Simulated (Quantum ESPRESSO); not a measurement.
# Infrared lines of MgO

MgO (space group P6̄m2, No. 187), a = 2.909 Å and c = 2.657 Å. The modes were computed with PBEsol in Quantum ESPRESSO (a plane-wave cutoff of 1252 eV and 9 × 9 × 8 k-points), at the computed lattice constants. Each line is drawn with a width of 6 cm⁻¹, chosen for the plot; the lines are those of transverse modes, and the longitudinal ones of polar modes lie higher.

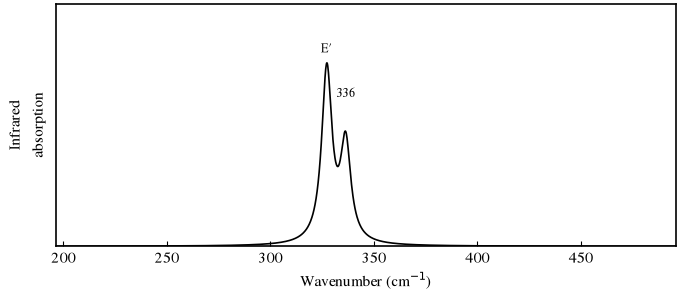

The primitive cell has two atoms, so there are 3 optical modes at the zone centre; they fall on two frequencies. The strongest infrared line is the E′ one at 327.3 cm⁻¹.

| frequency (cm⁻¹) | modes | infrared (strongest = 100) |
| --- | --- | --- |
| 327.3 | 2 | 100 |
| 336.4 | 1 | 56 |

This is not the usual form of MgO, which has the space group Fm3̄m.

Wall times in the study that this comes from, which may hold more runs than are used here (PBEsol, MgO, 2 atoms, k-mesh 9×9×8, cutoff 92 Ry), on shared hosts:

| program | run | hardware | wall time |
| --- | --- | --- | --- |
| Quantum ESPRESSO's pw.x | SCF | 4 MPI ranks of Arm Neoverse V1 | 5.7 s |
| Quantum ESPRESSO's ph.x | phonons by linear response | 4 MPI ranks of Arm Neoverse V1 | 83 s |
| Quantum ESPRESSO's dynmat.x | zone-centre modes, IR and Raman | 1 thread of Arm Neoverse V1 | 0.46 s |

Each time is that of one step. Some steps read the files of earlier runs, which need not all be listed here.

[This study's Quantum ESPRESSO runs used version 7.5.]
